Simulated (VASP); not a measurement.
# Re: electron bands

Rhenium (Re) (space group P6₃/mmc, No. 194); a = 2.750 Å and c = 4.443 Å. The plot shows bands computed with PBEsol in VASP (11 × 11 × 6 k-points). Zero is the Fermi level.

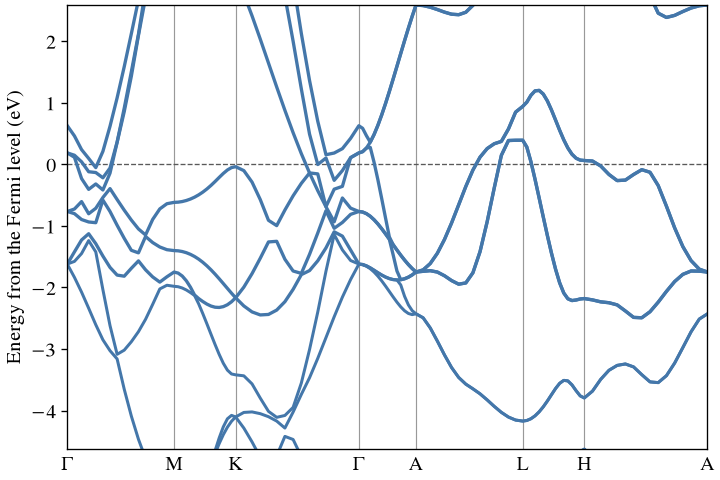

Six bands cross the Fermi level on these lines, so there is no gap. The lowest of them runs from −2.49 eV between H and A (about 47 % of the way from H) to 0.39 eV at L. Another, higher up, runs from −1.75 eV at A to 1.20 eV between L and H (about 27 % of the way from L). No spin–orbit coupling is included, which for Re changes the bands noticeably.

Measured cost: 21 s on 2 MPI ranks of Intel Xeon 6975P-C (Granite Rapids), shared host (VASP, SCF and bands, PBEsol, Re, 2 atoms, k-mesh 11×11×6, cutoff 400 eV).
